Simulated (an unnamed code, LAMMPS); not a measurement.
## Neighbourhoods of single atoms in free surface of aqueous N(CH3)4+ and formate, 4.3 mol of salt per kg of water at 300 K (180 atoms)

The cell holds 180 atoms: 15 C, 3 N, 117 H and 45 O. Its edges and angles: a = 11.092 Å, b = 11.092 Å, c = 24.166 Å, α = 90.0°, β = 90.0°, γ = 90.0°. 39 H2O, 3 N(CH3)4+, 3 formate placed at random, at 1.01 g/cm³, as a film with 10 Å of vacuum; overlaps pushed apart, then 10 ps at 340 K with MMFF94 bonds, angles, torsions, charges and radii (Halgren, J. Comput. Chem. 17, 490 (1996)) in harmonic and 12-6 forms; SPC/E water (Berendsen, Grigera and Straatsma, J. Phys. Chem. 91, 6269 (1987)). Snapshot after 20 ps at 300 K and fixed volume. Vacuum lies along c.

Method: Kohn-Sham DFT, PBE+D4, PAW (set soft_2), plane waves (unnamed code; cutoff 420 eV, Γ point, fixed occupations), at the geometry as built.

The whole cell was solved; only parts of it are printed.

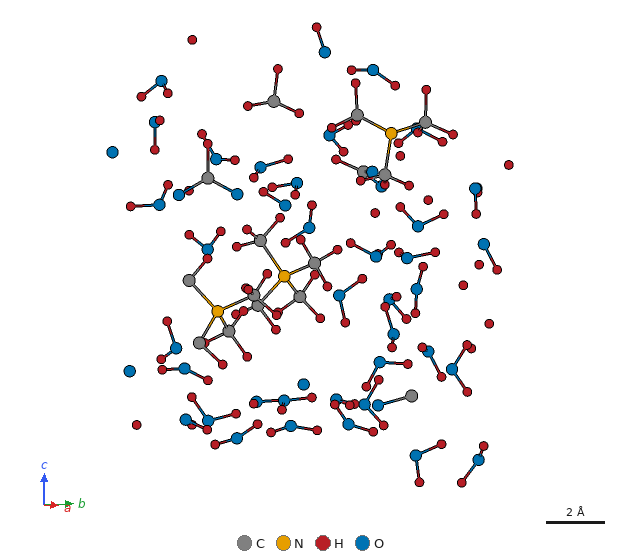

The whole cell (carbon grey, nitrogen orange, hydrogen red, oxygen blue). Bonds to atoms that aren't drawn are left out. Some periodic images of atoms are drawn too.

The surroundings of C53, which bears the longest force, nearest first, numbered as they follow in the input and with coordinates relative to it.

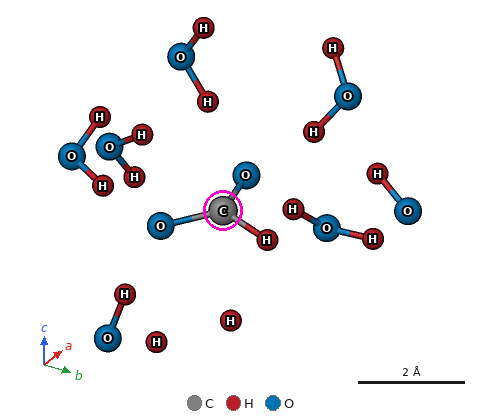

The atoms of the table, within 3.8 Å (arrows a, b, c point along x, y, z); some may hide others; the central atom is ringed.

```csv
atom,x,y,z,distance (Å),bonds,Löwdin charge (e),Fx,Fy,Fz (eV/Å)
C53,0.00,0.00,0.00,0.00,3,0.46,0.50,3.41,-0.95
H55,0.67,0.57,-0.76,1.17,1,0.15,-0.31,-1.17,0.71
O54,-0.62,-1.01,-0.34,1.23,1,-0.41,0.49,-1.65,-0.93
O52,-0.22,0.67,1.05,1.27,1,-0.45,-0.06,-0.29,0.27
H80,1.21,1.28,1.52,2.33,1,0.36,0.29,-0.08,1.02
H131,-1.41,-1.80,0.65,2.38,1,0.37,-0.18,0.13,0.85
H137,0.55,-2.35,-0.21,2.42,1,0.38,0.63,-1.03,0.05
H159,-1.86,-1.01,-1.26,2.46,1,0.39,-0.45,-0.12,-0.75
H155,-0.86,2.14,1.04,2.54,1,0.38,0.19,0.81,-0.18
H122,-0.61,0.05,2.64,2.71,1,0.38,0.67,-0.66,0.37
H107,2.43,1.92,0.26,3.11,1,0.37,0.70,1.09,-0.34
O79,2.09,1.47,1.95,3.22,2,-0.73,-0.08,0.35,0.48
O130,-1.94,-2.16,1.42,3.23,2,-0.70,-0.40,0.10,1.24
H132,-1.65,-1.71,2.27,3.29,1,0.37,0.29,-0.48,-1.08
O157,-2.70,-0.86,-1.78,3.35,2,-0.72,-0.31,-0.57,-0.82
O136,1.01,-3.22,-0.01,3.37,2,-0.73,0.36,0.37,-0.14
O121,-0.46,-0.65,3.34,3.43,2,-0.70,-0.74,0.31,-0.01
O154,-1.17,3.10,1.05,3.47,2,-0.74,-0.04,0.41,-0.11
H123,0.52,-0.77,3.48,3.60,1,0.39,-0.09,0.34,-0.04
H69,-3.40,0.69,-1.10,3.64,1,0.41,0.30,0.43,-0.29
H138,2.00,-3.11,-0.16,3.70,1,0.39,-0.59,0.05,0.24
H68,-3.01,2.11,-0.40,3.70,1,0.40,-0.47,-0.82,-0.58
O106,2.75,2.40,-0.55,3.70,2,-0.71,-0.24,-0.55,0.10
H81,2.10,1.14,2.89,3.75,1,0.39,-0.12,-0.01,-1.13
H156,-0.46,3.68,0.67,3.77,1,0.39,-0.06,-0.68,0.23
```

The column of bonds counts only the pairs H-O within 1.21 Å, H-C within 1.34 Å, O-C within 1.68 Å, C-N within 1.79 Å; other neighbours, such as metal atoms beside each other in a compound, aren't counted, and periodic images can show an atom twice.

The surroundings of N36, one of the 3 N atoms, nearest first, numbered as they follow in the input and with coordinates relative to it.

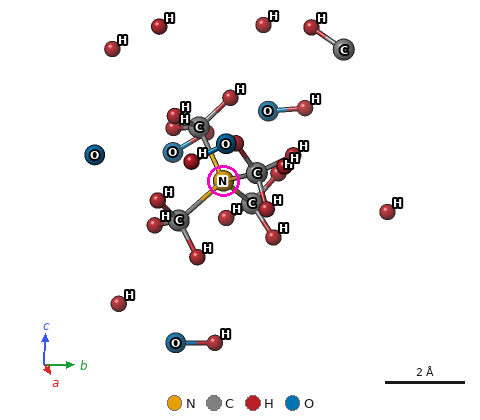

The atoms of the table, within 4.6 Å (arrows a, b, c point along x, y, z); some may hide others; the central atom is ringed.

```csv
atom,x,y,z,distance (Å),bonds,Löwdin charge (e),Fx,Fy,Fz (eV/Å)
N36,0.00,0.00,0.00,0.00,4,0.15,-0.67,-2.46,-0.70
C38,1.20,0.65,0.50,1.45,4,-0.36,0.03,-0.08,1.68
C37,-0.85,0.92,-0.77,1.47,4,-0.36,1.42,0.29,-0.69
C39,-0.76,-0.59,1.21,1.55,4,-0.36,0.38,0.31,-0.39
C35,0.48,-1.17,-0.96,1.59,4,-0.35,-0.35,1.45,1.47
H44,-1.19,1.61,-0.04,2.00,1,0.22,-0.97,0.98,0.35
H46,1.53,0.00,1.34,2.03,1,0.22,0.71,0.29,-0.62
H43,-0.20,1.42,-1.50,2.07,1,0.22,-0.12,0.15,0.06
H47,0.95,1.60,0.94,2.09,1,0.20,-0.32,0.56,0.16
H48,1.91,0.84,-0.28,2.11,1,0.23,0.58,-0.25,-0.46
H45,-1.60,0.40,-1.34,2.12,1,0.24,-0.86,-0.38,0.06
H51,-0.12,-1.34,1.64,2.12,1,0.23,0.57,-0.44,0.20
H42,-0.41,-1.64,-1.31,2.13,1,0.24,-0.97,-0.62,-0.50
H41,1.03,-1.84,-0.32,2.14,1,0.23,0.55,-0.39,0.03
H50,-0.88,0.19,1.98,2.18,1,0.19,-0.16,-0.06,-0.52
H40,1.03,-0.73,-1.78,2.18,1,0.23,0.20,0.00,0.03
H49,-1.70,-1.09,0.96,2.24,1,0.24,-0.08,0.49,-0.46
H144,3.98,0.88,1.33,4.28,1,0.38,0.29,0.08,-0.35
H75,-0.16,0.07,-4.29,4.30,1,0.39,0.18,-0.63,-0.10
H147,-4.39,0.23,0.24,4.40,1,0.38,0.12,-0.68,-1.22
O166,-3.97,1.73,0.95,4.43,2,-0.73,-0.47,0.65,0.52
H96,3.93,-1.53,1.39,4.44,1,0.40,0.35,1.26,0.90
O73,-0.29,-0.92,-4.35,4.45,2,-0.72,0.57,-0.23,0.25
O94,3.98,-0.66,1.89,4.46,2,-0.66,-0.12,-0.72,0.16
H123,-0.50,4.38,-0.82,4.48,1,0.39,-0.09,0.34,-0.04
H177,-2.01,-2.75,2.92,4.49,1,0.38,-0.74,-0.95,0.54
H30,-2.48,1.20,3.55,4.49,1,0.21,1.70,1.61,-1.21
O109,2.26,-3.76,1.11,4.52,2,-0.76,0.14,0.23,0.00
H59,-0.44,2.10,3.98,4.53,1,0.13,-0.07,-0.83,0.63
H156,-1.47,-2.26,-3.63,4.53,1,0.39,-0.06,-0.68,0.23
H168,-3.52,2.59,1.15,4.53,1,0.37,-0.20,-0.70,-0.13
H162,0.32,-1.97,4.08,4.54,1,0.39,0.22,-0.40,0.17
O145,-4.52,-0.58,-0.33,4.57,2,-0.77,-0.22,-0.32,0.06
C57,0.22,2.86,3.58,4.58,3,0.46,-0.12,-0.04,-0.30
```

The column of bonds counts only the pairs H-O within 1.21 Å, H-C within 1.34 Å, O-C within 1.68 Å, C-N within 1.79 Å; other neighbours, such as metal atoms beside each other in a compound, aren't counted, and periodic images can show an atom twice.

A closer look about H126, picked at random: 46 atoms, nearest first, numbered in the order of the input, with positions taken from that point.

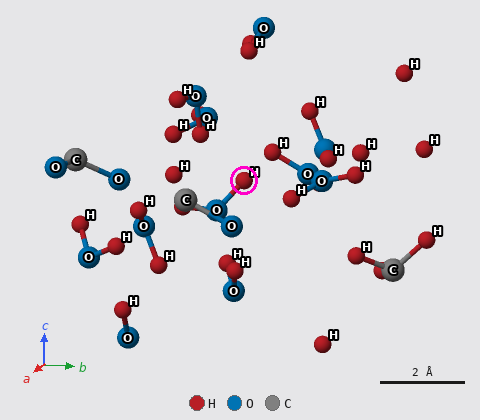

The atoms of the table, within 4.7 Å (arrows a, b, c point along x, y, z); some may hide others; the central atom is ringed.

```csv
atom,x,y,z,distance (Å),bonds,Löwdin charge (e),Fx,Fy,Fz (eV/Å)
H126,0.00,0.00,0.00,0.00,1,0.38,0.25,-0.25,-1.07
O124,0.54,-0.53,-0.65,1.00,2,-0.66,-0.52,-0.11,0.81
H125,0.17,-1.46,-0.71,1.63,1,0.38,0.49,0.94,0.14
H84,0.94,-0.87,1.28,1.81,1,0.37,0.93,-0.16,0.74
O160,-0.29,1.91,0.84,2.11,2,-0.71,-0.27,-0.35,0.73
H177,-1.68,1.45,-0.31,2.24,1,0.38,-0.74,-0.95,0.54
H161,-0.50,1.47,1.71,2.30,1,0.38,0.36,0.62,-0.78
H165,-1.02,-2.02,0.77,2.39,1,0.37,-1.13,0.35,0.28
H176,-2.42,0.09,0.19,2.43,1,0.38,0.51,0.86,-0.45
H110,1.80,0.07,-1.64,2.44,1,0.38,0.77,0.40,0.01
O163,-1.72,-1.38,1.07,2.45,2,-0.71,-0.07,-0.14,0.45
H162,0.66,2.23,0.84,2.47,1,0.39,0.22,-0.40,0.17
O82,1.15,-0.95,2.25,2.70,2,-0.69,0.75,-0.18,-0.34
O175,-2.54,0.95,-0.31,2.73,2,-0.70,0.25,0.11,-0.31
O56,-0.08,-3.10,-0.22,3.11,1,-0.44,1.23,0.20,0.37
H99,-0.10,0.03,3.16,3.17,1,0.39,-0.89,-0.67,0.17
H51,0.22,2.86,-1.59,3.28,1,0.23,0.57,-0.44,0.20
H164,-2.63,-1.78,0.92,3.30,1,0.38,0.39,-0.18,-0.40
H152,-1.21,-2.89,-1.20,3.35,1,0.37,-0.88,-0.36,-0.66
H83,2.12,-1.16,2.36,3.38,1,0.40,-1.33,0.27,-0.45
O109,2.59,0.44,-2.12,3.38,2,-0.76,0.14,0.23,0.00
H98,-1.68,-0.32,2.98,3.43,1,0.40,1.32,0.35,0.37
O91,2.35,2.51,0.67,3.50,2,-0.72,0.30,-0.12,-0.07
H111,3.32,0.64,-1.46,3.68,1,0.35,-1.12,-0.41,-0.36
O97,-1.02,0.16,3.54,3.69,2,-0.71,-0.19,0.29,-0.47
H93,3.12,1.95,0.36,3.70,1,0.38,-0.81,0.67,0.39
O151,-2.03,-2.95,-1.77,3.99,2,-0.71,-0.54,0.28,-0.31
C57,0.56,-4.03,0.34,4.08,3,0.46,-0.12,-0.04,-0.30
H49,-1.37,3.11,-2.27,4.09,1,0.24,-0.08,0.49,-0.46
H153,-1.85,-2.53,-2.66,4.10,1,0.38,0.36,-0.27,0.20
C39,-0.42,3.61,-2.02,4.16,4,-0.36,0.38,0.31,-0.39
H119,2.45,-3.41,-0.80,4.28,1,0.37,0.75,0.48,-0.10
H129,2.08,-2.42,-2.91,4.31,1,0.38,-0.31,-0.29,-0.55
H120,3.57,-2.24,-1.02,4.34,1,0.38,-0.27,-0.69,-0.07
H105,-3.95,1.88,-0.03,4.37,1,0.37,-0.58,-0.11,0.17
H92,2.68,3.41,0.96,4.44,1,0.38,-0.14,-0.44,0.03
H41,1.37,2.36,-3.56,4.48,1,0.23,0.55,-0.39,0.03
H87,-3.56,-2.62,-0.80,4.49,1,0.37,-0.13,0.29,0.64
O60,4.42,0.81,-0.12,4.49,1,-0.43,-1.06,-1.97,0.27
C61,4.50,-0.32,0.46,4.54,3,0.45,1.07,-0.49,1.36
O118,3.11,-3.02,-1.44,4.57,2,-0.69,-0.22,0.27,-0.68
O58,1.81,-4.20,0.40,4.60,1,-0.41,-1.46,0.52,-0.42
H50,-0.54,4.39,-1.25,4.60,1,0.19,-0.16,-0.06,-0.52
H34,-1.43,3.55,2.59,4.62,1,0.24,-0.40,-0.11,-0.62
H29,-2.61,3.78,0.49,4.62,1,0.22,-0.63,-0.30,-0.13
O127,1.49,-2.42,-3.71,4.67,2,-0.70,0.07,-0.13,0.42
```

The column of bonds counts only the pairs H-O within 1.21 Å, H-C within 1.34 Å, O-C within 1.68 Å, C-N within 1.79 Å; other neighbours, such as metal atoms beside each other in a compound, aren't counted, and periodic images can show an atom twice.

Neighbours are counted within 1.21 Å (H-O), 1.34 Å (H-C), 1.68 Å (O-C), 1.79 Å (C-N).

Length of the force by element and coordination:

```csv
element,coordination,atoms,mean length of the force (eV/Å),spread,least,most
C,all,15,1.94,0.909,0.326,3.58
C,3,3,1.90,1.33,0.326,3.58
C,4,12,1.95,0.768,0.625,3.46
H,all,117,1.01,0.448,0.201,2.64
N,all,3,2.64,0.342,2.21,3.05
O,all,45,0.887,0.468,0.269,2.26
O,1,6,1.57,0.602,0.402,2.26
O,2,39,0.782,0.337,0.269,1.68
```

Löwdin charges by element and coordination (they lack the spilled electrons, 0.032 e an atom on average):

```csv
element,coordination,atoms,mean charge (e),spread,least,most
C,all,15,-0.190,0.323,-0.401,0.462
C,3,3,0.454,0.0069,0.445,0.462
C,4,12,-0.352,0.0183,-0.401,-0.329
H,all,117,0.328,0.0821,0.107,0.417
N,all,3,0.153,0.0049,0.147,0.159
O,all,45,-0.673,0.0988,-0.772,-0.407
O,1,6,-0.431,0.017,-0.450,-0.407
O,2,39,-0.711,0.0276,-0.772,-0.655
```

The force components of 0.72 eV/Å r.m.s. hold both thermal displacement and the mismatch between the potential that made the cell and DFT, above all in bond lengths inside molecules. The network of contacts between molecules at the start is that of the classical potential that made the cell, and needn't be the one that DFT or experiment would give. Only the Γ point is sampled, in a cell whose shortest periodic width is 11 Å. The Löwdin charges lack the electrons that the projection spills, 0.032 e an atom on average.

Measured cost: 26 s on 8 threads of Intel Xeon Platinum 8259CL at 2.50GHz (Skylake/Cascade Lake), shared host (unnamed code, SCF and DOS, PBE+D4, H39C5NO15, 180 atoms, k-mesh 1×1×1, cutoff 420 eV).

[Logs are printed without paths, hosts, clocks, repeated set-up lines and the standing remarks that a program may print on its own settings, such as how far it seeks lower states.]

[Hosts, paths, dates, database ids (printed as entryN), source tags and the programs' standing remarks are cut or masked in the printed files.]

[The MMFF94 radii named for the starting cell were scaled by 0.96; in molecules described by MMFF94, hydrogen bound to N, O or S took a small fixed 12-6 site in their place.]
